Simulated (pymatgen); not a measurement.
# CuI seen with X-rays and with neutrons

CuI, orthorhombic, space group Cmcm (No. 63), with a = 7.466 Å, b = 7.422 Å and c = 4.307 Å (computed by DFT). Both patterns were computed from this one structure by kinematic theory, for Cu Kα radiation (1.5418 Å) and neutrons of 1 Å (nuclear scattering alone). The axis d doesn’t depend on the wavelength, so lines of the same planes stand at the same place.

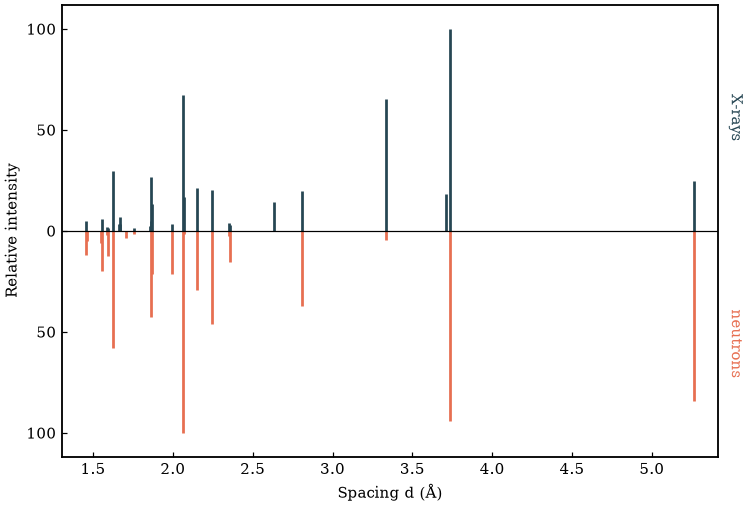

In the range that both cover, (200) (d = 3.733 Å) is the strongest line with X-rays and (131) (d = 2.062 Å) with neutrons. (110) goes from 24 % with X-rays to 84 % with neutrons. (111) goes from 65 % with X-rays to 4 % with neutrons. X-rays scatter from electrons, so I with 53 of them outweighs Cu with 29, and the atoms' scattering falls off towards small d. Neutrons scatter from nuclei, without such a fall-off, and with scattering lengths that have nothing to do with the number of electrons: 5.3 fm for I and 7.7 fm for Cu. The X-ray pattern was computed with B factors of 0.4 to 0.5 Å², the neutron pattern with B factors of 1.0 to 1.4 Å². Both patterns are scaled to their strongest line in the range shown, and some weak lines are left out. This is not the usual form of CuI, which has the space group F4̄3m.

Measured cost of the runs behind these results (pymatgen, CuI), all on 1 thread of Arm Neoverse V1, shared host:

| run | wall time |
| --- | --- |
| X-ray powder pattern | 1.7 s |
| neutron powder pattern | 1.5 s |
